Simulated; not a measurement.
# Eu(OMe)3 (C₃H₉EuO₃) (septet): single points with varied inputs

Aim: run Eu(OMe)3 (C₃H₉EuO₃) (septet) under a spread of inputs, and see what each costs and gives.

Computed with an electronic-structure code, Gaussian basis. Level: the settings change from run to run.

## Step 1: The relaxed structure

An earlier PBE-D4/def2-SVP relaxation fixed the geometry. Eu takes a core potential in def2 sets; no spin-orbit term is included.

16 atoms, charge 0, spin multiplicity 7.

Atoms are counted from 1 here; the program's logs count them from 0.

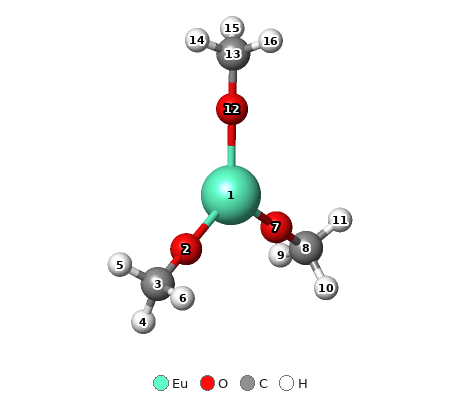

The structure; europium green, oxygen red, carbon grey, hydrogen white; atoms are numbered from 1 in the order of the file.

## Step 2: r2SCAN50/def2-mTZVPP

This run has D3(BJ) with three-body dispersion.

Contents of in.yaml:

```yaml
crystal:
  periodic: [false, false, false]
  atoms:
    - {symbol: Eu, position_ang: [0.012267, -0.019130, -0.030028]}
    - {symbol: O, position_ang: [2.046226, 0.286955, 0.565022]}
    - {symbol: C, position_ang: [3.353405, 0.488251, 0.960177]}
    - {symbol: H, position_ang: [3.944178, 1.056229, 0.195393]}
    - {symbol: H, position_ang: [3.905772, -0.474983, 1.112311]}
    - {symbol: H, position_ang: [3.439889, 1.061641, 1.918181]}
    - {symbol: O, position_ang: [-0.951930, 1.398413, -1.313083]}
    - {symbol: C, position_ang: [-1.578050, 2.316588, -2.131905]}
    - {symbol: H, position_ang: [-1.362412, 2.155370, -3.218707]}
    - {symbol: H, position_ang: [-1.279026, 3.370934, -1.897992]}
    - {symbol: H, position_ang: [-2.693545, 2.289254, -2.022917]}
    - {symbol: O, position_ang: [-1.073380, -1.713368, 0.700369]}
    - {symbol: C, position_ang: [-1.780056, -2.796850, 1.181696]}
    - {symbol: H, position_ang: [-1.105092, -3.633761, 1.498670]}
    - {symbol: H, position_ang: [-2.464832, -3.237283, 0.411721]}
    - {symbol: H, position_ang: [-2.413424, -2.548249, 2.071082]}
basis:
  gaussian: {orbitals: def2-mTZVPP}
magnetization: {spin_polarized: true, initial_magnetization: 6}
hamiltonian: {xc: {name: r2SCAN50}, dispersion: d3bjatm}
scf: {omitted_lower_state_checks: [starts]}
```

Started as:

```bash
$ dft run in.yaml --threads 4 --pin off --events-out ev --progress --plain --max-ram 6963MiB
```

Standard output:

```text
Functional definition: r2SCAN50
  name "r2SCAN50"
  cite "Bursch, Neugebauer, Ehlert & Grimme, J. Chem. Phys. 156, 134105 (2022) doi:10.1063/5.0086040"
  cite "Furness, Kaplan, Ning, Perdew & Sun, J. Phys. Chem. Lett. 11, 8208 (2020) doi:10.1021/acs.jpclett.0c02405"
  cite "Furness, Kaplan, Ning, Perdew & Sun, J. Phys. Chem. Lett. 11, 9248 (2020) doi:10.1021/acs.jpclett.0c03077"
  parent r2scan
  parameter a = 0.5
  parameter k0 = 0.174
  parameter k1 = 0.065
  parameter a1 = 4.9479
  exchange = (1 - a)*r2scan_x(k0 = k0, k1 = k1, a1 = a1) + a*exact_x
  correlation = r2scan_c
these checks for a lower state are left out or cut short: starts
basis functions trapped inside cores are left out: 1
2667 factors; their error is unknown
mean field evaluation 1: about -28697.5848 eV, gradient 9.4e1 eV
mean field evaluation 2: about -27638.0434 eV, gradient 7.5e2 eV
mean field evaluation 4: about -28722.0065 eV, gradient 2.0e1 eV
mean field evaluation 8: about -28723.0891 eV, gradient 2.6e-1 eV
mean field evaluation 16: about -28723.2400 eV, gradient 4.8e-2 eV
mean field evaluation 32: about -28723.4827 eV, gradient 8.5e-4 eV
mean field -28723.48273097 eV, -1055.5685208871 hartree, gradient 9.1e-6 eV, S^2 12.017019; 0 other end points of the search recorded, 0 dependent functions left out
reference -28723.48275380 eV, -1055.5685217264 hartree; 46, 40 occupied and 196, 202 virtual orbitals, 2667 factors
Total energy: -28723.58355514 eV, -1055.5722261071 hartree
Checks for a lower state left out: starts
```

It took 2.4 min on 4 threads of Arm Neoverse V1, shared host; peak memory 2.3 GiB.

⟨S²⟩ 12.017.

## Step 3: B97M-V/def2-mTZVPP

Options: multiplicity 9, restricted open-shell orbitals.

in.yaml, as its differences from that of step 2:

```diff
@@ -21,4 +21,5 @@
   gaussian: {orbitals: def2-mTZVPP}
-magnetization: {spin_polarized: true, initial_magnetization: 6}
-hamiltonian: {xc: {name: r2SCAN50}, dispersion: d3bjatm}
+magnetization: {spin_polarized: false, initial_magnetization: 8}
+hamiltonian: {xc: {name: B97M-V}}
 scf: {omitted_lower_state_checks: [starts]}
+output: {forces: true}
```

Same command.

Standard output, cut to the lines that bear on the results:

```text
Functional definition: B97M-V
  name "B97M-V"
  cite "Mardirossian & Head-Gordon, J. Chem. Phys. 142, 074111 (2015) doi:10.1063/1.4907719"
  cite "Becke, J. Chem. Phys. 107, 8554 (1997) doi:10.1063/1.475007"
  cite "Vydrov & Van Voorhis, J. Chem. Phys. 133, 244103 (2010) doi:10.1063/1.3521275"
  # Of w^i u^j: cxij and so on, Table III.
[...]
  gx(w, u) = cx00 + cx01*u + cx02*u^2 + (cx10 + cx11*u)*w
  gss(w, u) = css00 + css02*u^2 + css10*w + (css32*w^3 + css42*w^4)*u^2
  gos(w, u) = cos00 + cos01*u + cos03*u^3 + cos10*w + cos32*w^3*u^2
[...]
      + integral(e_c_pw_mod_opposite_spin*gos(b97_w_opposite, b97_u_opposite)) + vv10(b, c)
[...]
basis functions trapped inside cores are left out: 1
2223 factors; their error is unknown
[...]
Atom 7 at    -1.578050     2.316588    -2.131905 Å, force    -0.025021     0.185560    -0.452723 eV/Å
Atom 8 at    -1.362412     2.155370    -3.218707 Å, force    -0.107257     0.020858     0.731045 eV/Å
Atom 9 at    -1.279026     3.370934    -1.897992 Å, force    -0.183234    -0.656273     0.002527 eV/Å
Atom 10 at    -2.693545     2.289254    -2.022917 Å, force     0.662546    -0.020083     0.068640 eV/Å
Atom 11 at    -1.073380    -1.713368     0.700369 Å, force    -1.113897    -1.815310     0.748749 eV/Å
Atom 12 at    -1.780056    -2.796850     1.181696 Å, force    -0.373228    -0.147369     0.284659 eV/Å
Atom 13 at    -1.105092    -3.633761     1.498670 Å, force    -0.298964     0.515778    -0.275242 eV/Å
Atom 14 at    -2.464832    -3.237283     0.411721 Å, force     0.512674     0.278444     0.359833 eV/Å
Atom 15 at    -2.413424    -2.548249     2.071082 Å, force     0.464384    -0.085929    -0.570865 eV/Å
Dipole moment:     0.005925    -0.010643    -0.010893 e Å
Checks for a lower state left out: starts
```

Wall time 2.5 min (4 threads of Arm Neoverse V1, shared host); peak memory 1.5 GiB.

Largest force 2.262 eV/Å, dipole 0.08 D.

## Step 4: SPW92/def2-mTZVPP

in.yaml, as its differences from that of step 3:

```diff
@@ -21,5 +21,4 @@
   gaussian: {orbitals: def2-mTZVPP}
-magnetization: {spin_polarized: false, initial_magnetization: 8}
-hamiltonian: {xc: {name: B97M-V}}
-scf: {omitted_lower_state_checks: [starts]}
+magnetization: {spin_polarized: true, initial_magnetization: 6}
+hamiltonian: {xc: {name: SPW92}}
 output: {forces: true}
```

Launched as before.

Standard output, cut to the lines that bear on the results:

```text
Functional definition: SPW92
  name "SPW92"
  cite "Dirac, Proc. Camb. Phil. Soc. 26, 376 (1930) doi:10.1017/S0305004100016108"
  cite "Slater, Phys. Rev. 81, 385 (1951) doi:10.1103/PhysRev.81.385"
  cite "Perdew & Wang, Phys. Rev. B 45, 13244 (1992) doi:10.1103/PhysRevB.45.13244"
[...]
basis functions trapped inside cores are left out: 1
2223 factors; their error is unknown
[...]
mean field -28644.69106316 eV, -1052.6729805021 hartree, gradient 4.9e-8 eV, S^2 12.369048; 10 other end points of the search recorded, 0 dependent functions left out
[...]
reference -28644.69114677 eV, -1052.6729835746 hartree; 46, 40 occupied and 196, 202 virtual orbitals, 2223 factors
Total energy: -28644.69114677 eV, -1052.6729835746 hartree
Atom 0 at     0.012267    -0.019130    -0.030028 Å, force     0.002870     0.011337     0.001105 eV/Å
[...]
Atom 6 at    -0.951930     1.398413    -1.313083 Å, force    -0.074145     0.110321    -0.080224 eV/Å
Atom 7 at    -1.578050     2.316588    -2.131905 Å, force    -0.035104     0.027953    -0.076864 eV/Å
Atom 8 at    -1.362412     2.155370    -3.218707 Å, force     0.007774    -0.033038     0.275019 eV/Å
Atom 9 at    -1.279026     3.370934    -1.897992 Å, force    -0.013386    -0.263512     0.024452 eV/Å
Atom 10 at    -2.693545     2.289254    -2.022917 Å, force     0.257159    -0.053837     0.048834 eV/Å
Atom 11 at    -1.073380    -1.713368     0.700369 Å, force    -0.074742    -0.118277     0.059986 eV/Å
Atom 12 at    -1.780056    -2.796850     1.181696 Å, force    -0.074788    -0.045891     0.028939 eV/Å
Atom 13 at    -1.105092    -3.633761     1.498670 Å, force    -0.069569     0.231065    -0.095384 eV/Å
Atom 14 at    -2.464832    -3.237283     0.411721 Å, force     0.189526     0.153516     0.107512 eV/Å
Atom 15 at    -2.413424    -2.548249     2.071082 Å, force     0.186122     0.026994    -0.206658 eV/Å
Dipole moment:     0.006593    -0.010256    -0.012038 e Å
```

It took 34 s on 4 threads of Arm Neoverse V1, shared host; peak memory 0.99 GiB.

Largest force 0.282 eV/Å, dipole 0.08 D, ⟨S²⟩ 12.369. The spin excess of 0.37 shows a contaminated determinant.

## Step 5: r2SCAN50/def2-mTZVP

in.yaml, as its differences from that of step 4:

```diff
@@ -20,5 +20,6 @@
 basis:
-  gaussian: {orbitals: def2-mTZVPP}
+  gaussian: {orbitals: def2-mTZVP}
 magnetization: {spin_polarized: true, initial_magnetization: 6}
-hamiltonian: {xc: {name: SPW92}}
+hamiltonian: {xc: {name: r2SCAN50}}
+scf: {omitted_lower_state_checks: [starts]}
 output: {forces: true}
```

The command is unchanged.

Standard output, cut to the lines that bear on the results:

```text
Functional definition: r2SCAN50
  name "r2SCAN50"
  cite "Bursch, Neugebauer, Ehlert & Grimme, J. Chem. Phys. 156, 134105 (2022) doi:10.1063/5.0086040"
  cite "Furness, Kaplan, Ning, Perdew & Sun, J. Phys. Chem. Lett. 11, 8208 (2020) doi:10.1021/acs.jpclett.0c02405"
  cite "Furness, Kaplan, Ning, Perdew & Sun, J. Phys. Chem. Lett. 11, 9248 (2020) doi:10.1021/acs.jpclett.0c03077"
  parent r2scan
[...]
basis functions trapped inside cores are left out: 1
2173 factors; integrals over basis functions are off by at most 1.1e-3 eV
[...]
mean field -28723.17112848 eV, -1055.5570697071 hartree, gradient 1.0e-7 eV, S^2 12.017241; 0 other end points of the search recorded, 0 dependent functions left out
[...]
reference -28723.17115450 eV, -1055.5570706632 hartree; 46, 40 occupied and 178, 184 virtual orbitals, 2173 factors
Total energy: -28723.17115450 eV, -1055.5570706632 hartree
[...]
Atom 7 at    -1.578050     2.316588    -2.131905 Å, force    -0.505317     0.615633    -0.324170 eV/Å
Atom 8 at    -1.362412     2.155370    -3.218707 Å, force    -0.088693     0.033821     0.976930 eV/Å
Atom 9 at    -1.279026     3.370934    -1.897992 Å, force    -0.135014    -0.956063    -0.166517 eV/Å
Atom 10 at    -2.693545     2.289254    -2.022917 Å, force     0.977452    -0.091964    -0.063607 eV/Å
Atom 11 at    -1.073380    -1.713368     0.700369 Å, force     0.234737     0.484343    -0.152258 eV/Å
Atom 12 at    -1.780056    -2.796850     1.181696 Å, force    -0.295057    -0.790274     0.183703 eV/Å
Atom 13 at    -1.105092    -3.633761     1.498670 Å, force    -0.501218     0.798954    -0.253642 eV/Å
Atom 14 at    -2.464832    -3.237283     0.411721 Å, force     0.575855     0.507029     0.612370 eV/Å
Atom 15 at    -2.413424    -2.548249     2.071082 Å, force     0.579433    -0.074150    -0.792246 eV/Å
Dipole moment:     0.005304    -0.012540    -0.015267 e Å
Checks for a lower state left out: starts
```

Wall time 3.8 min (4 threads of Arm Neoverse V1, shared host); peak memory 1.5 GiB.

Largest force 0.986 eV/Å, dipole 0.10 D, ⟨S²⟩ 12.017.

## Step 6: All runs side by side

| level | charge | multiplicity | geometry | functions | energy (eV) | time |
| --- | --- | --- | --- | --- | --- | --- |
| r2SCAN50/def2-mTZVPP | 0 | 7 | relaxed | 242 | -28723.584 | 2.4 min |
| B97M-V/def2-mTZVPP | 0 | 9 | relaxed | 242 | -28720.707 | 2.5 min |
| SPW92/def2-mTZVPP | 0 | 7 | relaxed | 242 | -28644.691 | 34 s |
| r2SCAN50/def2-mTZVP | 0 | 7 | relaxed | 224 | -28723.171 | 3.8 min |

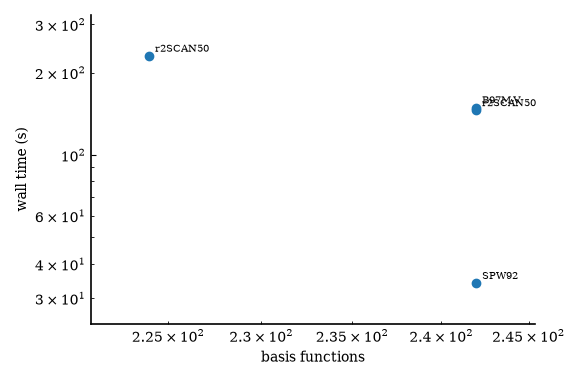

Wall time against the number of basis functions (shared host).

## Step 7: Results

| quantity | value |
| --- | --- |
| runs | 4 |
| quickest | SPW92/def2-mTZVPP, 34 s |
| slowest | r2SCAN50/def2-mTZVP, 3.8 min |
| spread of total energies, same state and geometry | 78.9 eV |
| dipole, same state and geometry | 0.08 to 0.10 D |

Run time spans a factor of 7, from SPW92/def2-mTZVPP to r2SCAN50/def2-mTZVP. The jobs differ in tasks and options as well as level. The totals spread over 79 eV; they can't be compared across methods or bases. At the PBE-D4/def2-SVP geometry and in the same state, the sound runs without point charges leave forces up to 0.99 eV/Å (r2SCAN50/def2-mTZVP).
